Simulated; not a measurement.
## Field-gradient calculation of LaGa₂₆As₂₇ (part 1 of 2)

LaGa₂₆As₂₇ (defect cell, 54 atoms in the cell), computed with DFT, PBE, plane-wave PAW, default files, scalar-relativistic, no spin polarisation.

The structure derives from an entry of the Crystallography Open Database. It belongs to a series of runs on one base structure; here: La on a Ga site, charge +0, host positions.

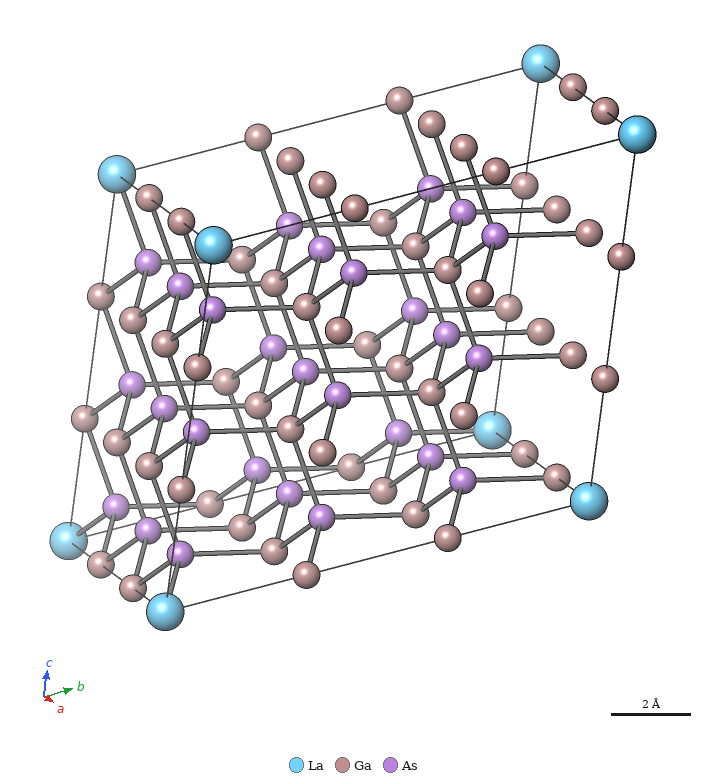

Fig. 1: The structure as given in the input (ball-and-stick view of the cell of the calculation, seen slightly off an axis). An atom can appear more than once, as a periodic image.

The input
```yaml
crystal:
  lattice:
    - [0.0, 8.48055, 8.48055]
    - [8.48055, 0.0, 8.48055]
    - [8.48055, 8.48055, 0.0]
  atoms:
    - { symbol: La, position: [0.0, 0.0, 0.0] }
    - { symbol: Ga, position: [0.0, 0.0, 0.3333333333] }
    - { symbol: Ga, position: [0.0, 0.0, 0.6666666667] }
    - { symbol: Ga, position: [0.0, 0.3333333333, 0.0] }
    - { symbol: Ga, position: [0.0, 0.3333333333, 0.3333333333] }
    - { symbol: Ga, position: [0.0, 0.3333333333, 0.6666666667] }
    - { symbol: Ga, position: [0.0, 0.6666666667, 0.0] }
    - { symbol: Ga, position: [0.0, 0.6666666667, 0.3333333333] }
    - { symbol: Ga, position: [0.0, 0.6666666667, 0.6666666667] }
    - { symbol: Ga, position: [0.3333333333, 0.0, 0.0] }
    - { symbol: Ga, position: [0.3333333333, 0.0, 0.3333333333] }
    - { symbol: Ga, position: [0.3333333333, 0.0, 0.6666666667] }
    - { symbol: Ga, position: [0.3333333333, 0.3333333333, 0.0] }
    - { symbol: Ga, position: [0.3333333333, 0.3333333333, 0.3333333333] }
    - { symbol: Ga, position: [0.3333333333, 0.3333333333, 0.6666666667] }
    - { symbol: Ga, position: [0.3333333333, 0.6666666667, 0.0] }
    - { symbol: Ga, position: [0.3333333333, 0.6666666667, 0.3333333333] }
    - { symbol: Ga, position: [0.3333333333, 0.6666666667, 0.6666666667] }
    - { symbol: Ga, position: [0.6666666667, 0.0, 0.0] }
    - { symbol: Ga, position: [0.6666666667, 0.0, 0.3333333333] }
    - { symbol: Ga, position: [0.6666666667, 0.0, 0.6666666667] }
    - { symbol: Ga, position: [0.6666666667, 0.3333333333, 0.0] }
    - { symbol: Ga, position: [0.6666666667, 0.3333333333, 0.3333333333] }
    - { symbol: Ga, position: [0.6666666667, 0.3333333333, 0.6666666667] }
    - { symbol: Ga, position: [0.6666666667, 0.6666666667, 0.0] }
    - { symbol: Ga, position: [0.6666666667, 0.6666666667, 0.3333333333] }
    - { symbol: Ga, position: [0.6666666667, 0.6666666667, 0.6666666667] }
    - { symbol: As, position: [0.0833333333, 0.0833333333, 0.0833333333] }
    - { symbol: As, position: [0.0833333333, 0.0833333333, 0.4166666667] }
    - { symbol: As, position: [0.0833333333, 0.0833333333, 0.75] }
    - { symbol: As, position: [0.0833333333, 0.4166666667, 0.0833333333] }
    - { symbol: As, position: [0.0833333333, 0.4166666667, 0.4166666667] }
    - { symbol: As, position: [0.0833333333, 0.4166666667, 0.75] }
    - { symbol: As, position: [0.0833333333, 0.75, 0.0833333333] }
    - { symbol: As, position: [0.0833333333, 0.75, 0.4166666667] }
    - { symbol: As, position: [0.0833333333, 0.75, 0.75] }
    - { symbol: As, position: [0.4166666667, 0.0833333333, 0.0833333333] }
    - { symbol: As, position: [0.4166666667, 0.0833333333, 0.4166666667] }
    - { symbol: As, position: [0.4166666667, 0.0833333333, 0.75] }
    - { symbol: As, position: [0.4166666667, 0.4166666667, 0.0833333333] }
    - { symbol: As, position: [0.4166666667, 0.4166666667, 0.4166666667] }
    - { symbol: As, position: [0.4166666667, 0.4166666667, 0.75] }
    - { symbol: As, position: [0.4166666667, 0.75, 0.0833333333] }
    - { symbol: As, position: [0.4166666667, 0.75, 0.4166666667] }
    - { symbol: As, position: [0.4166666667, 0.75, 0.75] }
    - { symbol: As, position: [0.75, 0.0833333333, 0.0833333333] }
    - { symbol: As, position: [0.75, 0.0833333333, 0.4166666667] }
    - { symbol: As, position: [0.75, 0.0833333333, 0.75] }
    - { symbol: As, position: [0.75, 0.4166666667, 0.0833333333] }
    - { symbol: As, position: [0.75, 0.4166666667, 0.4166666667] }
    - { symbol: As, position: [0.75, 0.4166666667, 0.75] }
    - { symbol: As, position: [0.75, 0.75, 0.0833333333] }
    - { symbol: As, position: [0.75, 0.75, 0.4166666667] }
    - { symbol: As, position: [0.75, 0.75, 0.75] }
kpoints:
  mp_grid: { grid: [2, 2, 2] }
scf:
  occupations: { method: fermi_dirac, width: 0.01 }
hamiltonian:
  xc: pbe
  pseudopotentials: { kind: paw }
output:
  forces: true
  stress: true
  populations: true
  efg:
    quadrupole_moments_barn: { La: 0.206, Ga: 0.107, As: 0.311 }
    contact_densities: true
```

Launch command:
```bash
dft run input.yaml --threads 4 --pin off --max-ram 8192MiB --backend cpu --events-out ev --progress --plain --runs-dir out
```

Log
```
La: projections on atomic orbitals take those of the free atom [Kr 4d10] 4f0 5s2 5p6 5d1 6s2, of charge +0.00 (hamiltonian.pseudopotentials.projection_atoms); the dataset's partial waves leave at most 1.9e-5 of an orbital's norm unspanned inside its sphere
La: output.efg is read without spin–orbit coupling, which moves field gradients at and beside such atoms by some per cent and up to a factor of two; PAW files take it under magnetization.noncollinear and magnetization.spin_orbit
Engine: dft, aarch64-unknown-linux-gnu
Pseudopotentials: kind: paw
Pseudopotential: La, paw, valence charge 11, recommended cutoff 420 eV (normal), La.paw
Pseudopotential: Ga, paw, valence charge 13, recommended cutoff 420 eV (normal), Ga.paw
Pseudopotential: As, paw, valence charge 15, recommended cutoff 420 eV (normal), As.paw
Functional definition: PBE
  parameter kappa = 0.804
  parameter beta = 0.06672455060314922
  exchange = pbe_x(kappa = kappa, mu = beta*pi^2/3)
  correlation = pbe_c(beta = beta)
Crystal: 54 atoms, lattice volume = 1219.838 Å³
Basis set: ecut = 420 eV, 23829 PW (Γ), exchange–correlation on 162×162×162 points (8 copies of the dense FFT grid, shifted against one another)
Bands: 453, of which v1, the nominal top of the filled ones, is band 377 counted from 1 (376 counted from 0)
Symmetry: 24 space group operations
Space group: F-43m (ITA 216), of the structure as read, at distance tolerance 1.1e-4 Å
k-points: 3 of 8
Non-local potential: La, projectors of the file, l = 0: 3, l = 1: 2, l = 2: 2, l = 3: 3
Non-local potential: Ga, projectors of the file, l = 0: 2, l = 1: 2, l = 2: 3, l = 3: 1
Non-local potential: As, projectors of the file, l = 0: 2, l = 1: 2, l = 2: 3, l = 3: 1
PAW form: soft (Blöchl's): semilocal exchange-correlation on the pseudo side does not see the compensation charge
PAW one-centre angular grid: La, 590 points (default); XC on 64 Gauss nodes
PAW one-centre angular grid: Ga, 590 points (default); XC on 64 Gauss nodes
PAW one-centre angular grid: As, 590 points (default); XC on 64 Gauss nodes
Initial density: superposition of atomic densities (neutral atoms: chi_scale 0, normalization atom), corrected by the library's trained network
Initial wavefunctions: pseudopotential atomic-orbital guess
Functional: x = pbe(κ = 0.804, μ = 0.2195149727645171), c = pbe(β = 0.06672455060314922)
SCF iter   1: F=—  HF=-235738.024102 eV  |F-HF|=—  |Δ(HF+E_count)|=         —  Δρ=2.15e-3  dr2=1.49e-1  ethr=1.77e-3  ⟨swp⟩=6.0  Hψ=5259  notcnv=0  defer=2
preconditioner: auto → Resta (q_TF=auto, 2.518 Å⁻¹)  ε∞=3.7  [insulator: Δε(μ)=0.647 eV  Ē_g=14.170 eV  σ=0.010 eV  W_gap=1.00  n_scr=330 (ndim 8)  ℏωp=23.3 eV  f_vac=0.079  D(μ)=0.00/eV (n_scr^D=0)  ε∞_Penn≈3.7]
SCF iter   2: F=—  HF=-235737.997286 eV  |F-HF|=—  |Δ(HF+E_count)|=   2.68e-2  Δρ=1.03e-3  dr2=2.05e-2  ethr=1.98e-5  ⟨swp⟩=2.7  Hψ=2315  notcnv=0  defer=208
SCF iter   3: F=—  HF=-235737.999853 eV  |F-HF|=—  |Δ(HF+E_count)|=   2.57e-3  Δρ=4.72e-4  dr2=3.97e-3  ethr=2.73e-6  ⟨swp⟩=2.0  Hψ=1957  notcnv=0  defer=208
SCF iter   4: F=—  HF=-235738.001990 eV  |F-HF|=—  |Δ(HF+E_count)|=   2.14e-3  Δρ=1.62e-4  dr2=4.87e-4  ethr=5.27e-7  ⟨swp⟩=2.0  Hψ=2243  notcnv=0  defer=208
SCF iter   5: F=—  HF=-235738.002308 eV  |F-HF|=—  |Δ(HF+E_count)|=   3.18e-4  Δρ=6.86e-5  dr2=7.08e-5  ethr=6.46e-8  ⟨swp⟩=2.0  Hψ=2282  notcnv=0  defer=208
SCF iter   6: F=—  HF=-235738.002789 eV  |F-HF|=—  |Δ(HF+E_count)|=   4.82e-4  Δρ=2.71e-5  dr2=8.60e-6  ethr=9.39e-9  ⟨swp⟩=2.0  Hψ=1937  notcnv=0  defer=208
SCF iter   7: F=—  HF=-235738.002797 eV  |F-HF|=—  |Δ(HF+E_count)|=   7.49e-6  Δρ=1.27e-5  dr2=1.71e-6  ethr=1.14e-9  ⟨swp⟩=2.0  Hψ=2006  notcnv=0  defer=208
SCF iter   8: F=—  HF=-235738.002800 eV  |F-HF|=—  |Δ(HF+E_count)|=   2.79e-6  Δρ=3.41e-6  dr2=1.81e-7  ethr=2.27e-10  ⟨swp⟩=2.0  Hψ=1937  notcnv=0  defer=208
SCF iter   9: F=-235738.002800 eV  HF=-235738.002800 eV  |F-HF|=3.33e-8  |Δ(HF+E_count)|=   3.20e-7  Δρ=1.15e-6  dr2=2.03e-8  ethr=1.33e-11  ⟨swp⟩=10.3  Hψ=6726  notcnv=0
SCF 1 converged in 9 iterations: F = -235738.002800 eV  dr2 = 2.03e-8
  greatest PAW one-centre occupation: 0.999 electrons in one spin orbital (limit 2), on the As atom at site 33 (counted from 0), in its partial waves of l = 2
SCF converged after 9 iterations
Free energy (F): -235738.002800 eV
Harris-Foulkes:  -235738.002800 eV  (|F-HF|=3.33e-8)
Internal energy: -235738.002800 eV  (E = F + TS)
E sigma→0 (E₀):  -235738.002800 eV
Fermi energy:    8.617143 eV
--- Per-component energies (eV) ---
  E_band       = -8265.916501
  E_kinetic    = 6031.711091
  E_local      = -104029.795124  (includes V_loc(G=0)·N_el)
  E_nonlocal   = -6964.003781
  E_hartree    = 52505.799940
  E_xc         = -4089.967833
  E_vxc        = -3816.500286  (∫ρ·V_xc dr)
  E_paw        = -106683.194701  (= ΣΔE_a)
  E_vpaw       = -4498.930535  (= ΣTr[D̂ρ^β])
  E_aug_tail   = -0.003581  (compensation charges beyond the density's cutoff)
  E_ewald      = -72508.548811
  E_smearing   = -0.000000  (= −TS)
  E_closure    = -0.000000  (closes the sum)
  Σ components = -235738.002800   (vs F -235738.002800, Δ=0.00e0)
--- Forces (eV/Å), atoms counted from 1 ---
  atom   1  La    -0.00000000     0.00000000     0.00000000
  atom   2  Ga     0.12481627     0.12481627     0.15789681
  atom   3  Ga    -0.12481627    -0.12481627     0.15789681
  atom   4  Ga     0.12481627     0.15789681     0.12481627
  atom   5  Ga    -0.00823229     0.00823229     0.00823229
  atom   6  Ga    -0.15789681    -0.12481627     0.12481627
  atom   7  Ga    -0.12481627     0.15789681    -0.12481627
  atom   8  Ga    -0.15789681     0.12481627    -0.12481627
  atom   9  Ga     0.01709086    -0.01709086    -0.01709086
  atom  10  Ga     0.15789681     0.12481627     0.12481627
  atom  11  Ga     0.00823229    -0.00823229     0.00823229
  atom  12  Ga    -0.12481627    -0.15789681     0.12481627
  atom  13  Ga     0.00823229     0.00823229    -0.00823229
  atom  14  Ga    -0.00823229    -0.00823229    -0.00823229
  atom  15  Ga     0.00000000    -0.00000000     0.01538840
  atom  16  Ga    -0.12481627     0.12481627    -0.15789681
  atom  17  Ga     0.00000000     0.01538840     0.00000000
  atom  18  Ga    -0.01538840    -0.00000000     0.00000000
  atom  19  Ga     0.15789681    -0.12481627    -0.12481627
  atom  20  Ga     0.12481627    -0.15789681    -0.12481627
  atom  21  Ga    -0.01709086     0.01709086    -0.01709086
  atom  22  Ga     0.12481627    -0.12481627    -0.15789681
  atom  23  Ga     0.01538840    -0.00000000    -0.00000000
  atom  24  Ga     0.00000000    -0.01538840     0.00000000
  atom  25  Ga    -0.01709086    -0.01709086     0.01709086
  atom  26  Ga     0.00000000    -0.00000000    -0.01538840
  atom  27  Ga     0.01709086     0.01709086     0.01709086
  atom  28  As     3.01839170     3.01839170     3.01839170
  atom  29  As    -0.00000000     0.00000000    -0.09428705
  atom  30  As    -3.01839170    -3.01839170     3.01839170
  atom  31  As    -0.00000000    -0.09428705     0.00000000
  atom  32  As     0.09428705    -0.00000000    -0.00000000
  atom  33  As    -0.00889428     0.00889428    -0.02217106
  atom  34  As    -3.01839170     3.01839170    -3.01839170
  atom  35  As    -0.00889428    -0.02217106     0.00889428
  atom  36  As     0.02217106     0.00889428     0.00889428
  atom  37  As    -0.09428705     0.00000000     0.00000000
  atom  38  As    -0.00000000     0.09428705     0.00000000
  atom  39  As     0.00889428    -0.00889428    -0.02217106
  atom  40  As    -0.00000000     0.00000000     0.09428705
  atom  41  As    -0.00408864    -0.00408864    -0.00408864
  atom  42  As     0.00408864     0.00408864    -0.00408864
  atom  43  As     0.00889428    -0.02217106    -0.00889428
  atom  44  As     0.00408864    -0.00408864     0.00408864
  atom  45  As     0.02217106    -0.00889428    -0.00889428
  atom  46  As     3.01839170    -3.01839170    -3.01839170
  atom  47  As    -0.02217106    -0.00889428     0.00889428
  atom  48  As     0.00889428     0.02217106     0.00889428
  atom  49  As    -0.02217106     0.00889428    -0.00889428
  atom  50  As    -0.00408864     0.00408864     0.00408864
  atom  51  As    -0.00889428     0.02217106    -0.00889428
  atom  52  As     0.00889428     0.00889428     0.02217106
  atom  53  As    -0.00889428    -0.00889428     0.02217106
  atom  54  As    -0.00000000     0.00000000    -0.00000000
  max |Σ_I F_I| component: 1.84e-15 eV/Å
--- Stress (GPa, compression-positive) ---
        5.896277      -0.000000      -0.000000
       -0.000000       5.896277       0.000000
       -0.000000       0.000000       5.896277
  P = ⅓ Tr σ = 5.8963 GPa (58.963 kbar)
--- PAW observables at the nuclei: V_zz in 10²¹ V/m², potentials from the cell's mean, atoms counted from 1 ---
  atom   1  La V_zz =    +0.000000   η = 0.0000   by run symmetry: forbidden   C_q = +0.0000 MHz
            electrostatic potential = -9874.646511 V   contact ρ = 2247117.652661 e/Å³
  atom   2  Ga V_zz =    +0.873195   η = 0.8478   by run symmetry: allowed   C_q = +2.2592 MHz
            electrostatic potential = -4131.035678 V   contact ρ = 187418.467430 e/Å³
  atom   3  Ga V_zz =    +0.873195   η = 0.8478   by run symmetry: allowed   C_q = +2.2592 MHz
            electrostatic potential = -4131.035678 V   contact ρ = 187418.467430 e/Å³
  atom   4  Ga V_zz =    +0.873195   η = 0.8478   by run symmetry: allowed   C_q = +2.2592 MHz
            electrostatic potential = -4131.035678 V   contact ρ = 187418.467430 e/Å³
  atom   5  Ga V_zz =    +0.058715   η = 0.0000   by run symmetry: allowed   C_q = +0.1519 MHz
            electrostatic potential = -4131.055415 V   contact ρ = 187418.301011 e/Å³
  atom   6  Ga V_zz =    +0.873195   η = 0.8478   by run symmetry: allowed   C_q = +2.2592 MHz
            electrostatic potential = -4131.035678 V   contact ρ = 187418.467430 e/Å³
  atom   7  Ga V_zz =    +0.873195   η = 0.8478   by run symmetry: allowed   C_q = +2.2592 MHz
            electrostatic potential = -4131.035678 V   contact ρ = 187418.467430 e/Å³
  atom   8  Ga V_zz =    +0.873195   η = 0.8478   by run symmetry: allowed   C_q = +2.2592 MHz
            electrostatic potential = -4131.035678 V   contact ρ = 187418.467430 e/Å³
  atom   9  Ga V_zz =    -0.084149   η = 0.0000   by run symmetry: allowed   C_q = -0.2177 MHz
            electrostatic potential = -4130.997741 V   contact ρ = 187418.222545 e/Å³
  atom  10  Ga V_zz =    +0.873195   η = 0.8478   by run symmetry: allowed   C_q = +2.2592 MHz
            electrostatic potential = -4131.035678 V   contact ρ = 187418.467430 e/Å³
  atom  11  Ga V_zz =    +0.058715   η = 0.0000   by run symmetry: allowed   C_q = +0.1519 MHz
            electrostatic potential = -4131.055415 V   contact ρ = 187418.301011 e/Å³
  atom  12  Ga V_zz =    +0.873195   η = 0.8478   by run symmetry: allowed   C_q = +2.2592 MHz
            electrostatic potential = -4131.035678 V   contact ρ = 187418.467430 e/Å³
  atom  13  Ga V_zz =    +0.058715   η = 0.0000   by run symmetry: allowed   C_q = +0.1519 MHz
            electrostatic potential = -4131.055415 V   contact ρ = 187418.301011 e/Å³
  atom  14  Ga V_zz =    +0.058715   η = 0.0000   by run symmetry: allowed   C_q = +0.1519 MHz
            electrostatic potential = -4131.055415 V   contact ρ = 187418.301011 e/Å³
  atom  15  Ga V_zz =    +0.075269   η = 0.8456   by run symmetry: allowed   C_q = +0.1947 MHz
            electrostatic potential = -4131.021354 V   contact ρ = 187418.271239 e/Å³
  atom  16  Ga V_zz =    +0.873195   η = 0.8478   by run symmetry: allowed   C_q = +2.2592 MHz
            electrostatic potential = -4131.035678 V   contact ρ = 187418.467430 e/Å³
  atom  17  Ga V_zz =    +0.075269   η = 0.8456   by run symmetry: allowed   C_q = +0.1947 MHz
            electrostatic potential = -4131.021354 V   contact ρ = 187418.271239 e/Å³
  atom  18  Ga V_zz =    +0.075269   η = 0.8456   by run symmetry: allowed   C_q = +0.1947 MHz
            electrostatic potential = -4131.021354 V   contact ρ = 187418.271239 e/Å³
  atom  19  Ga V_zz =    +0.873195   η = 0.8478   by run symmetry: allowed   C_q = +2.2592 MHz
            electrostatic potential = -4131.035678 V   contact ρ = 187418.467430 e/Å³
  atom  20  Ga V_zz =    +0.873195   η = 0.8478   by run symmetry: allowed   C_q = +2.2592 MHz
            electrostatic potential = -4131.035678 V   contact ρ = 187418.467430 e/Å³
  atom  21  Ga V_zz =    -0.084149   η = 0.0000   by run symmetry: allowed   C_q = -0.2177 MHz
            electrostatic potential = -4130.997741 V   contact ρ = 187418.222545 e/Å³
  atom  22  Ga V_zz =    +0.873195   η = 0.8478   by run symmetry: allowed   C_q = +2.2592 MHz
            electrostatic potential = -4131.035678 V   contact ρ = 187418.467430 e/Å³
  atom  23  Ga V_zz =    +0.075269   η = 0.8456   by run symmetry: allowed   C_q = +0.1947 MHz
            electrostatic potential = -4131.021354 V   contact ρ = 187418.271239 e/Å³
  atom  24  Ga V_zz =    +0.075269   η = 0.8456   by run symmetry: allowed   C_q = +0.1947 MHz
            electrostatic potential = -4131.021354 V   contact ρ = 187418.271239 e/Å³
  atom  25  Ga V_zz =    -0.084149   η = 0.0000   by run symmetry: allowed   C_q = -0.2177 MHz
            electrostatic potential = -4130.997741 V   contact ρ = 187418.222545 e/Å³
  atom  26  Ga V_zz =    +0.075269   η = 0.8456   by run symmetry: allowed   C_q = +0.1947 MHz
            electrostatic potential = -4131.021354 V   contact ρ = 187418.271239 e/Å³
  atom  27  Ga V_zz =    -0.084149   η = 0.0000   by run symmetry: allowed   C_q = -0.2177 MHz
            electrostatic potential = -4130.997741 V   contact ρ = 187418.222545 e/Å³
  atom  28  As V_zz =   -17.231361   η = 0.0000   by run symmetry: allowed   C_q = -129.5789 MHz
            electrostatic potential = -4515.307718 V   contact ρ = 235497.092417 e/Å³
  atom  29  As V_zz =    +0.562351   η = 0.0712   by run symmetry: allowed   C_q = +4.2289 MHz
            electrostatic potential = -4514.852555 V   contact ρ = 235492.733527 e/Å³
  atom  30  As V_zz =   -17.231361   η = 0.0000   by run symmetry: allowed   C_q = -129.5789 MHz
            electrostatic potential = -4515.307718 V   contact ρ = 235497.092417 e/Å³
  atom  31  As V_zz =    +0.562351   η = 0.0712   by run symmetry: allowed   C_q = +4.2289 MHz
            electrostatic potential = -4514.852555 V   contact ρ = 235492.733527 e/Å³
  atom  32  As V_zz =    +0.562351   η = 0.0712   by run symmetry: allowed   C_q = +4.2289 MHz
            electrostatic potential = -4514.852555 V   contact ρ = 235492.733527 e/Å³
  atom  33  As V_zz =    +0.340169   η = 0.2480   by run symmetry: allowed   C_q = +2.5581 MHz
            electrostatic potential = -4514.796379 V   contact ρ = 235492.164874 e/Å³
  atom  34  As V_zz =   -17.231361   η = 0.0000   by run symmetry: allowed   C_q = -129.5789 MHz
            electrostatic potential = -4515.307718 V   contact ρ = 235497.092417 e/Å³
  atom  35  As V_zz =    +0.340169   η = 0.2480   by run symmetry: allowed   C_q = +2.5581 MHz
            electrostatic potential = -4514.796379 V   contact ρ = 235492.164874 e/Å³
  atom  36  As V_zz =    +0.340169   η = 0.2480   by run symmetry: allowed   C_q = +2.5581 MHz
            electrostatic potential = -4514.796379 V   contact ρ = 235492.164874 e/Å³
```

The run behind this (54 atoms in its input) needed 79 s on 4 threads of Arm Neoverse V1, with a peak memory of 5.8 GiB. The machine was shared with other jobs. The program was a development build.
